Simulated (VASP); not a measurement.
**Which magnetic order does EuSiPt take?**

Is EuSiPt a ferromagnet or an antiferromagnet at this level? The start is a computed cell from the Materials Project.

Program: VASP 6.6.1. Level of theory: PBE, DFT+U (Eu f 6 eV), spin-polarised, from parallel moments; plane waves and PAW (Eu, Si, Pt). Results are calculated unless marked as measured.

## Step 1: The structure

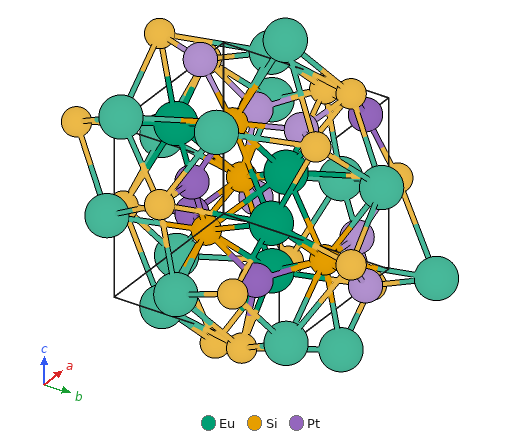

The cell as given, from a free direction (europium teal, silicon orange, platinum purple). Some periodic images of atoms are drawn too.

## Step 2: Magnetic order, 12 atoms

Each run starts from other signs of the moments at the same geometry and cutoff; gentle mixing helps it keep them. Any wave vector in a name is a fraction of the reciprocal vectors of the first cell as typed.

Input file INCAR:

```
SYSTEM = EuSiPt
PREC = Normal
ENCUT = 420
EDIFF = 1E-06
NELM = 150
ISMEAR = -1
SIGMA = 0.15
LREAL = .FALSE.
ALGO = Normal
GGA = PE
NBANDS = 82
ISPIN = 2
MAGMOM = 7 7 7 7 0 0 0 0 0 0 0 0
LDAU = .TRUE.
LDAUTYPE = 2
LDAUL = 3 -1 -1
LDAUU = 6 0 0
LDAUJ = 0 0 0
LDAUPRINT = 1
LASPH = .TRUE.
LMAXMIX = 6
AMIX = 0.2
BMIX = 1E-04
AMIX_MAG = 0.8
BMIX_MAG = 1E-04
LORBIT = 11
LWAVE = .FALSE.
LCHARG = .TRUE.
KPAR = 4
```

Input file POSCAR:

```
EuSiPt
1.0
    6.4269609779      0.0000000000      0.0000000000
    0.0000000000      6.4269609779      0.0000000000
    0.0000000000      0.0000000000      6.4269609779
Eu Si Pt
4 4 4
Direct
    0.8734837900      0.3734837900      0.1265162100
    0.3734837900      0.1265162100      0.8734837900
    0.1265162100      0.8734837900      0.3734837900
    0.6265162100      0.6265162100      0.6265162100
    0.1640537800      0.6640537800      0.8359462200
    0.6640537800      0.8359462200      0.1640537800
    0.8359462200      0.1640537800      0.6640537800
    0.3359462200      0.3359462200      0.3359462200
    0.5843542700      0.0843542700      0.4156457300
    0.0843542700      0.4156457300      0.5843542700
    0.4156457300      0.5843542700      0.0843542700
    0.9156457300      0.9156457300      0.9156457300
```

Input file KPOINTS:

```
Automatic mesh
0
Gamma
6 6 6
0 0 0
```

Potentials, in the order of the species: Eu, Si and Pt (PBE family, release 64).

Command:

```
$ mpirun -np 4 vasp_std
```

The log of the run:

```text
[banner, memory and clock lines left out]
running    4 mpi-ranks, on    1 nodes
 distrk:  each k-point on    1 cores,    4 groups
 distr:  one band on    1 cores,    1 groups

 POSCAR found type information on POSCAR EuSiPt
 POSCAR found :  3 types and      12 ions
 LDA part: xc-table for (Slater+PW92), standard interpolation
 POSCAR, INCAR and KPOINTS ok, starting setup
 FFT: planning ... GRIDC
 FFT: planning ... GRID_SOFT
 FFT: planning ... GRID
 WAVECAR not read
 entering main loop
       N       E                     dE             d eps       ncg     rms          rms(c)
DAV:   1     0.157090240807E+04    0.15709E+04   -0.31021E+04 11692   0.488E+03
DAV:   2     0.479092001396E+03   -0.10918E+04   -0.98874E+03 11912   0.116E+03
DAV:   3     0.472288196968E+02   -0.43186E+03   -0.36784E+03 10114   0.322E+02
DAV:   4    -0.574268404069E+02   -0.10466E+03   -0.98923E+02 12748   0.167E+02
DAV:   5    -0.762963969713E+02   -0.18870E+02   -0.18328E+02 14702   0.787E+01    0.211E+02
DAV:   6    -0.100284416420E+03   -0.23988E+02   -0.47012E+01 14798   0.457E+01    0.812E+01
DAV:   7    -0.101319424907E+03   -0.10350E+01   -0.89305E+00 15142   0.315E+01    0.611E+01
DAV:   8    -0.101226021819E+03    0.93403E-01   -0.12512E+00 15336   0.105E+01    0.276E+01
DAV:   9    -0.101196372021E+03    0.29650E-01   -0.45095E-01 14878   0.681E+00    0.224E+01
DAV:  10    -0.101144160607E+03    0.52211E-01   -0.69341E-01 13022   0.113E+01    0.109E+01
DAV:  11    -0.101148378044E+03   -0.42174E-02   -0.19741E-01 14480   0.590E+00    0.378E+00
DAV:  12    -0.101151006307E+03   -0.26283E-02   -0.57231E-02 14952   0.318E+00    0.141E+00
DAV:  13    -0.101152519110E+03   -0.15128E-02   -0.26303E-02 15144   0.175E+00    0.172E+00
DAV:  14    -0.101152557003E+03   -0.37893E-04   -0.11490E-02 14672   0.145E+00    0.624E-01
DAV:  15    -0.101152901696E+03   -0.34469E-03   -0.68339E-03 14248   0.101E+00    0.533E-01
DAV:  16    -0.101153216507E+03   -0.31481E-03   -0.31544E-03 15048   0.801E-01    0.276E-01
DAV:  17    -0.101153386475E+03   -0.16997E-03   -0.17696E-03 14952   0.467E-01    0.162E-01
DAV:  18    -0.101153479115E+03   -0.92640E-04   -0.95703E-04 13400   0.411E-01    0.862E-02
DAV:  19    -0.101153533247E+03   -0.54132E-04   -0.58240E-04 12288   0.256E-01    0.516E-02
DAV:  20    -0.101153567006E+03   -0.33759E-04   -0.34601E-04 11552   0.238E-01    0.471E-02
DAV:  21    -0.101153588370E+03   -0.21364E-04   -0.21526E-04 10402   0.145E-01    0.438E-02
DAV:  22    -0.101153601239E+03   -0.12869E-04   -0.13193E-04 10354   0.135E-01    0.197E-02
DAV:  23    -0.101153609744E+03   -0.85046E-05   -0.84827E-05 10194   0.875E-02    0.101E-02
DAV:  24    -0.101153615117E+03   -0.53735E-05   -0.53000E-05 10108   0.790E-02    0.420E-03
DAV:  25    -0.101153618648E+03   -0.35310E-05   -0.34718E-05  9574   0.517E-02    0.415E-03
DAV:  26    -0.101153620897E+03   -0.22492E-05   -0.22361E-05  8848   0.463E-02    0.350E-03
DAV:  27    -0.101153622363E+03   -0.14652E-05   -0.14591E-05  7346   0.303E-02    0.533E-03
DAV:  28    -0.101153623343E+03   -0.98073E-06   -0.96756E-06  6620   0.271E-02
   1 F= -.10115362E+03 E0= -.10101035E+03  d E =-.286540E+00  mag=    28.1718
```

It took 3.3 min on 4 MPI ranks of Intel Xeon 6975P-C (Granite Rapids), shared host; peak memory 2.4 GiB.

Lines that name or quote the potential files are left out of all logs, and their timing lines are given in words.

From OUTCAR (step 2):

```text
ion  position               nearest neighbor table
   1  0.873  0.373  0.127-   9 3.22   5 3.23  10 3.25  12 3.25  11 3.25   7 3.27   8 3.27   6 3.27

  LATTYP: Found a simple cubic cell.
 ALAT       =     6.4269609779

 Subroutine GETGRP returns: Found 12 space group operations
 (whereof  3 operations were pure point group operations)

The static configuration has the point symmetry C_3 .
 The point group associated with its full space group is T   .

 Found     24 irreducible k-points:

   k-points           NKPTS =     24   k-points in BZ     NKDIM =     24   number of bands    NBANDS=     82

   dimension x,y,z NGX =    32 NGY =   32 NGZ =   32
   dimension x,y,z NGXF=    64 NGYF=   64 NGZF=   64

   ENCUT  =  420.0 eV  30.87 Ry    5.56 a.u.  10.74 10.74 10.74*2*pi/ulx,y,z

   NELECT =     124.0000    total number of electrons

 k-points in reciprocal lattice and weights: Automatic mesh
   0.00000000  0.00000000  0.00000000       0.005
   0.16666667  0.00000000  0.00000000       0.028
   0.33333333  0.00000000  0.00000000       0.028
   0.50000000  0.00000000  0.00000000       0.014
   0.16666667  0.16666667  0.00000000       0.056
   0.33333333  0.16666667  0.00000000       0.056
  -0.16666667  0.33333333  0.00000000       0.056
   0.50000000  0.16666667  0.00000000       0.028
  -0.16666667  0.50000000  0.00000000       0.028
[...]
0.50000000  0.50000000  0.33333333       0.028
   0.50000000  0.50000000  0.50000000       0.005

atom =   1  type =  1  l = 3

 onsite density matrix

spin component  1

  0.9704  0.0009  0.0010 -0.0037 -0.0029 -0.0007  0.0022
  0.0009  0.9724  0.0006  0.0011  0.0007  0.0001 -0.0008
  0.0010  0.0006  0.9733 -0.0014 -0.0015 -0.0004  0.0009
 -0.0037  0.0011 -0.0014  0.9724 -0.0029 -0.0017  0.0025
 -0.0029  0.0007 -0.0015 -0.0029  0.9701 -0.0008 -0.0002
 -0.0007  0.0001 -0.0004 -0.0017 -0.0008  0.9712  0.0008
  0.0022 -0.0008  0.0009  0.0025 -0.0002  0.0008  0.9736

spin component  2

  0.0011 -0.0000  0.0000  0.0002  0.0001 -0.0001 -0.0000
 -0.0000  0.0009  0.0000 -0.0000 -0.0000 -0.0000 -0.0000
  0.0000  0.0000  0.0009  0.0001  0.0001 -0.0001 -0.0001
  0.0002 -0.0000  0.0001  0.0011  0.0000  0.0001 -0.0002
  0.0001 -0.0000  0.0001  0.0000  0.0011  0.0000 -0.0001
 -0.0001 -0.0000 -0.0001  0.0001  0.0000  0.0010 -0.0000
 -0.0000 -0.0000 -0.0001 -0.0002 -0.0001 -0.0000  0.0009

 occupancies and eigenvectors

  o =  0.0007  v =  0.0000  0.0000  0.0000  0.0000  0.0000  0.0000  0.0000  0.3201 -0.0000 -0.0622 -0.6162 -0.1689  0.2792 -0.6383      0.0000  0.0000  0.0000  0.0000  0.0000  0.0000  0.0000  0.0000  0.0000  0.0000  0.0000  0.0000  0.0000  0.0000
  o =  0.0007  v =  0.0000  0.0000  0.0000  0.0000  0.0000  0.0000  0.0000 -0.1803 -0.0000 -0.7265  0.1075  0.2783 -0.4443 -0.3914      0.0000  0.0000  0.0000  0.0000  0.0000  0.0000  0.0000  0.0000  0.0000  0.0000  0.0000  0.0000  0.0000  0.0000
  o =  0.0009  v =  0.0000  0.0000  0.0000  0.0000  0.0000  0.0000  0.0000  0.1925  0.8121 -0.2765 -0.0172  0.2555  0.3365  0.2197      0.0000  0.0000  0.0000  0.0000  0.0000  0.0000  0.0000  0.0000  0.0000  0.0000  0.0000  0.0000  0.0000  0.0000
  o =  0.0010  v =  0.0000  0.0000  0.0000  0.0000  0.0000  0.0000  0.0000 -0.2556  0.5834  0.3932  0.0387 -0.3457 -0.4673 -0.3168      0.0000  0.0000  0.0000  0.0000  0.0000  0.0000  0.0000  0.0000  0.0000  0.0000  0.0000  0.0000  0.0000  0.0000
  o =  0.0011  v =  0.0000  0.0000  0.0000  0.0000  0.0000  0.0000  0.0000 -0.4288 -0.0000 -0.1808  0.4590 -0.3788  0.5915 -0.2816      0.0000  0.0000  0.0000  0.0000  0.0000  0.0000  0.0000  0.0000  0.0000  0.0000  0.0000  0.0000  0.0000  0.0000
  o =  0.0011  v =  0.0000  0.0000  0.0000  0.0000  0.0000  0.0000  0.0000 -0.5898  0.0000  0.3198 -0.2542  0.6459  0.2034 -0.1634      0.0000  0.0000  0.0000  0.0000  0.0000  0.0000  0.0000  0.0000  0.0000  0.0000  0.0000  0.0000  0.0000  0.0000
  o =  0.0014  v =  0.0000  0.0000  0.0000  0.0000  0.0000  0.0000  0.0000 -0.4806  0.0150 -0.3198 -0.5758 -0.3854 -0.0415  0.4298      0.0000  0.0000  0.0000  0.0000  0.0000  0.0000  0.0000  0.0000  0.0000  0.0000  0.0000  0.0000  0.0000  0.0000
  o =  0.9629  v = -0.5511  0.1825 -0.1362 -0.5190 -0.4995 -0.2298  0.2696  0.0000  0.0000  0.0000  0.0000  0.0000  0.0000  0.0000      0.0000  0.0000  0.0000  0.0000  0.0000  0.0000  0.0000  0.0000  0.0000  0.0000  0.0000  0.0000  0.0000  0.0000
  o =  0.9712  v =  0.3382  0.0000 -0.2746 -0.1121  0.3104 -0.8069  0.2241  0.0000  0.0000  0.0000  0.0000  0.0000  0.0000  0.0000      0.0000  0.0000  0.0000  0.0000  0.0000  0.0000  0.0000  0.0000  0.0000  0.0000  0.0000  0.0000  0.0000  0.0000
  o =  0.9712  v = -0.4776  0.0000  0.4987 -0.0498  0.6366 -0.0240  0.3388  0.0000  0.0000  0.0000  0.0000  0.0000  0.0000  0.0000      0.0000  0.0000  0.0000  0.0000  0.0000  0.0000  0.0000  0.0000  0.0000  0.0000  0.0000  0.0000  0.0000  0.0000
  o =  0.9721  v = -0.1708 -0.6797  0.3875  0.1023 -0.2622 -0.4109 -0.3325  0.0000  0.0000  0.0000  0.0000  0.0000  0.0000  0.0000      0.0000  0.0000  0.0000  0.0000  0.0000  0.0000  0.0000  0.0000  0.0000  0.0000  0.0000  0.0000  0.0000  0.0000
  o =  0.9734  v = -0.0218  0.7104  0.4058  0.2312 -0.1226 -0.3341 -0.3874  0.0000  0.0000  0.0000  0.0000  0.0000  0.0000  0.0000      0.0000  0.0000  0.0000  0.0000  0.0000  0.0000  0.0000  0.0000  0.0000  0.0000  0.0000  0.0000  0.0000  0.0000
  o =  0.9763  v =  0.5544  0.0000  0.5513 -0.5808 -0.1334  0.1140  0.1434  0.0000  0.0000  0.0000  0.0000  0.0000  0.0000  0.0000      0.0000  0.0000  0.0000  0.0000  0.0000  0.0000  0.0000  0.0000  0.0000  0.0000  0.0000  0.0000  0.0000  0.0000
  o =  0.9763  v =  0.1295  0.0000  0.1964  0.5606 -0.3837 -0.0454  0.6936  0.0000  0.0000  0.0000  0.0000  0.0000  0.0000  0.0000      0.0000  0.0000  0.0000  0.0000  0.0000  0.0000  0.0000  0.0000  0.0000  0.0000  0.0000  0.0000  0.0000  0.0000

atom =   2  type =  1  l = 3

 onsite density matrix

spin component  1

  0.9704 -0.0009  0.0010 -0.0037  0.0029 -0.0007 -0.0022
 -0.0009  0.9724 -0.0006 -0.0011  0.0007 -0.0001 -0.0008
  0.0010 -0.0006  0.9733 -0.0014  0.0015 -0.0004 -0.0009
 -0.0037 -0.0011 -0.0014  0.9724  0.0029 -0.0017 -0.0025
  0.0029  0.0007  0.0015  0.0029  0.9701  0.0008 -0.0002
 -0.0007 -0.0001 -0.0004 -0.0017  0.0008  0.9712 -0.0008
 -0.0022 -0.0008 -0.0009 -0.0025 -0.0002 -0.0008  0.9736

spin component  2

  0.0011  0.0000  0.0000  0.0002 -0.0001 -0.0001  0.0000
  0.0000  0.0009 -0.0000  0.0000 -0.0000  0.0000 -0.0000
  0.0000 -0.0000  0.0009  0.0001 -0.0001 -0.0001  0.0001
  0.0002  0.0000  0.0001  0.0011 -0.0000  0.0001  0.0002
 -0.0001 -0.0000 -0.0001 -0.0000  0.0011 -0.0000 -0.0001
 -0.0001  0.0000 -0.0001  0.0001 -0.0000  0.0010  0.0000
[...]
o =  0.9712  v = -0.5598  0.0000  0.5598  0.0120  0.5066 -0.2311  0.2511  0.0000  0.0000  0.0000  0.0000  0.0000  0.0000  0.0000      0.0000  0.0000  0.0000  0.0000  0.0000  0.0000  0.0000  0.0000  0.0000  0.0000  0.0000  0.0000  0.0000  0.0000
  o =  0.9721  v = -0.1708  0.6797  0.3875 -0.1023 -0.2622  0.4109 -0.3325  0.0000  0.0000  0.0000  0.0000  0.0000  0.0000  0.0000      0.0000  0.0000  0.0000  0.0000  0.0000  0.0000  0.0000  0.0000  0.0000  0.0000  0.0000  0.0000  0.0000  0.0000
  o =  0.9734  v = -0.0218 -0.7104  0.4058 -0.2312 -0.1226  0.3341 -0.3874  0.0000  0.0000  0.0000  0.0000  0.0000  0.0000  0.0000      0.0000  0.0000  0.0000  0.0000  0.0000  0.0000  0.0000  0.0000  0.0000  0.0000  0.0000  0.0000  0.0000  0.0000
  o =  0.9763  v = -0.5606  0.0000 -0.5612 -0.5495  0.1541  0.1113 -0.1809  0.0000  0.0000  0.0000  0.0000  0.0000  0.0000  0.0000      0.0000  0.0000  0.0000  0.0000  0.0000  0.0000  0.0000  0.0000  0.0000  0.0000  0.0000  0.0000  0.0000  0.0000
  o =  0.9763  v =  0.0992  0.0000  0.1662 -0.5913 -0.3759  0.0516  0.6848  0.0000  0.0000  0.0000  0.0000  0.0000  0.0000  0.0000      0.0000  0.0000  0.0000  0.0000  0.0000  0.0000  0.0000  0.0000  0.0000  0.0000  0.0000  0.0000  0.0000  0.0000

 average (electrostatic) potential at core
       1 -35.2763       2 -35.2763       3 -35.2763       4 -35.2763       5 -83.4303
       6 -83.4303       7 -83.4303       8 -83.4303       9 -68.6105      10 -68.6105
      11 -68.6105      12 -68.6105

 E-fermi :   5.7186

 spin component 1
 k-point     1 :       0.0000    0.0000    0.0000
  band No.  band energies     occupation
    ...
     73       4.7878      0.99799
     74       4.7878      0.99799
     75       4.7878      0.99799
     76       5.3091      0.93876
     77       5.3091      0.93876
     78       6.3650      0.01326
     79       6.3650      0.01326
     80       6.3650      0.01326
     81       7.0283      0.00016
     82       7.0283      0.00016

 k-point     2 :       0.1667    0.0000    0.0000
  band No.  band energies     occupation
    ...
     73       4.7907      0.99795
     74       4.8925      0.99596
     75       4.9603      0.99367
     76       5.1264      0.98107
     77       5.3876      0.90083
     78       6.3131      0.01864
     79       6.4269      0.00882
     80       6.5118      0.00503
     81       6.9618      0.00025
     82       7.0056      0.00019

 k-point     3 :       0.3333    0.0000    0.0000
  band No.  band energies     occupation
    ...
     73       4.8415      0.99712
     74       4.8517      0.99692
     75       5.0274      0.99012
     76       5.2042      0.96861
     77       5.6201      0.65844
     78       6.3326      0.01641
     79       6.5220      0.00470
     80       6.5762      0.00328
     81       6.7769      0.00086
     82       6.9479      0.00028

 k-point     4 :       0.5000    0.0000    0.0000
  band No.  band energies     occupation
    ...
     72       4.6781      0.99903
     73       4.8730      0.99645
     74       4.8730      0.99645
     75       5.0826      0.98579
     76       5.0826      0.98579
     77       6.1001      0.07286
     78       6.1001      0.07286
     79       6.5760      0.00328
     80       6.5760      0.00328
     81       6.8150      0.00067
    ...

 k-point     5 :       0.1667    0.1667    0.0000
  band No.  band energies     occupation
    ...
     73       4.8028      0.99777
     74       4.9397      0.99447
     75       4.9831      0.99263
     76       5.1289      0.98076
     77       5.4008      0.89270
     78       6.2946      0.02103
     79       6.4222      0.00910
     80       6.7175      0.00128
     81       6.9162      0.00034
     82       7.1647      0.00007

 k-point     6 :       0.3333    0.1667    0.0000
  band No.  band energies     occupation
    ...
     73       4.8346      0.99725
     74       4.8534      0.99688
     75       4.9845      0.99256
     76       5.1698      0.97487
     77       5.6785      0.56636
     78       6.3667      0.01311
     79       6.5124      0.00501
     80       6.7783      0.00085
     81       6.9825      0.00022
     82       7.1241      0.00009

  Total        4.8502237      4.8502237      4.8502237      0.0000000      0.0000000      0.0000000
  in kB       29.2721999     29.2721999     29.2721999      0.0000000      0.0000000      0.0000000
  external PRESSURE =      29.2721999 kB  Pullay stress =       0.0000000 kB

  energy-cutoff  :      420.00
  volume of cell :      265.47
      direct lattice vectors                 reciprocal lattice vectors
     6.426960978  0.000000000  0.000000000     0.155594534  0.000000000  0.000000000
     0.000000000  6.426960978  0.000000000     0.000000000  0.155594534  0.000000000
     0.000000000  0.000000000  6.426960978     0.000000000  0.000000000  0.155594534

 POSITION                                       TOTAL-FORCE (eV/Angst)
 -----------------------------------------------------------------------------------
      5.61385      2.40037      0.81311        -0.001663     -0.001663      0.001663
      2.40037      0.81311      5.61385        -0.001663      0.001663     -0.001663
      0.81311      5.61385      2.40037         0.001663     -0.001663     -0.001663
      4.02660      4.02660      4.02660         0.001663      0.001663      0.001663
      1.05437      4.26785      5.37259         0.011410      0.011410     -0.011410
      4.26785      5.37259      1.05437         0.011410     -0.011410      0.011410
      5.37259      1.05437      4.26785        -0.011410      0.011410      0.011410
      2.15911      2.15911      2.15911        -0.011410     -0.011410     -0.011410
      3.75562      0.54214      2.67134         0.015666      0.015666     -0.015666
      0.54214      2.67134      3.75562         0.015666     -0.015666      0.015666
      2.67134      3.75562      0.54214        -0.015666      0.015666      0.015666
      5.88482      5.88482      5.88482        -0.015666     -0.015666     -0.015666
 -----------------------------------------------------------------------------------
    total drift:                                0.000001      0.000003     -0.000000

  FREE ENERGIE OF THE ION-ELECTRON SYSTEM (eV)
  ---------------------------------------------------
  free  energy   TOTEN  =      -101.1536233433 eV

  energy  without entropy=     -100.8670833546  energy(sigma->0) =     -101.01035335

 total charge
# of ion       s       p       d       f       tot
--------------------------------------------------
    1        2.041   5.764   0.271   6.803  14.879
    2        2.041   5.764   0.271   6.803  14.879
    3        2.041   5.764   0.271   6.803  14.879
    4        2.041   5.764   0.271   6.803  14.879
    5        0.773   0.885   0.000   0.000   1.658
    6        0.773   0.885   0.000   0.000   1.658
    7        0.773   0.885   0.000   0.000   1.658
    8        0.773   0.885   0.000   0.000   1.658
    9        0.822   0.617   8.158   0.000   9.596
   10        0.822   0.617   8.158   0.000   9.596
   11        0.822   0.617   8.158   0.000   9.596
   12        0.822   0.617   8.158   0.000   9.596
--------------------------------------------------
tot         14.542  29.064  33.716  27.210 104.533

 magnetization (x)
# of ion       s       p       d       f       tot
--------------------------------------------------
    1       -0.012  -0.113   0.055   6.789   6.720
    2       -0.012  -0.113   0.055   6.789   6.720
    3       -0.012  -0.113   0.055   6.789   6.720
    4       -0.012  -0.113   0.055   6.789   6.720
    5       -0.006  -0.009   0.000   0.000  -0.015
    6       -0.006  -0.009   0.000   0.000  -0.015
    7       -0.006  -0.009   0.000   0.000  -0.015
    8       -0.006  -0.009   0.000   0.000  -0.015
    9       -0.008   0.002  -0.024   0.000  -0.030
   10       -0.008   0.002  -0.024   0.000  -0.030
   11       -0.008   0.002  -0.024   0.000  -0.030
   12       -0.008   0.002  -0.024   0.000  -0.030
--------------------------------------------------
tot         -0.102  -0.480   0.124  27.156  26.699

[... 6 further parts left out ...]
```

The magnetic state follows from one typed start and may not be the lowest.

This step gave:

* electronic cycles: 28
* electrons: 124
* free energy (TOTEN): -101.1536 eV
* energy at zero smearing: -101.0104 eV
* Fermi energy: 5.719 eV
* moment of the cell, from the last line of the log: 28.17 μB
* metallic: yes

Spin moment in the PAW sphere by atom:

```tsv
atom	spin moment in the PAW sphere (μB)
Eu1	6.72
Eu2	6.72
Eu3	6.72
Eu4	6.72
Si5	-0.01
Si6	-0.01
Si7	-0.01
Si8	-0.01
Pt9	-0.03
Pt10	-0.03
Pt11	-0.03
Pt12	-0.03
```

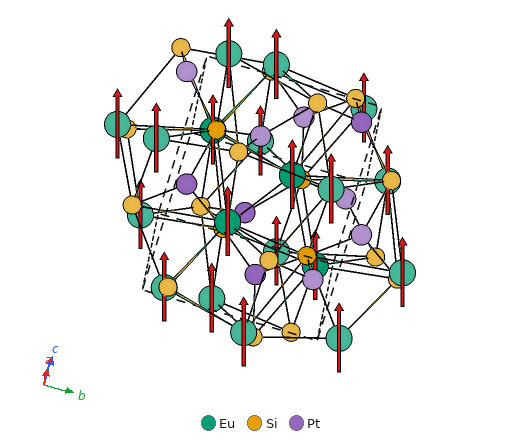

Spin moment in the PAW sphere as arrows, the longest 6.72 μB. Up and down stand for the sign. Arrows give size and sign along the axis of quantisation, drawn up and down the page. Some periodic images of atoms are drawn too.

[end of part 1 of 2]

[Lines on the potential files, build, host, timing and source positions are cut from VASP's logs without a mark.]

[Logs are printed without paths, hosts, clocks, repeated set-up lines and the standing remarks that a program may print on its own settings, such as how far it seeks lower states.]

[Hosts, paths, dates, database ids (printed as entryN), source tags and the programs' standing remarks are cut or masked in the printed files.]

[Runs that stopped without an error message from VASP are left out.]

[In band tables of VASP the shares of atoms and orbitals are scaled to a sum of 1 inside the atoms' spheres.]
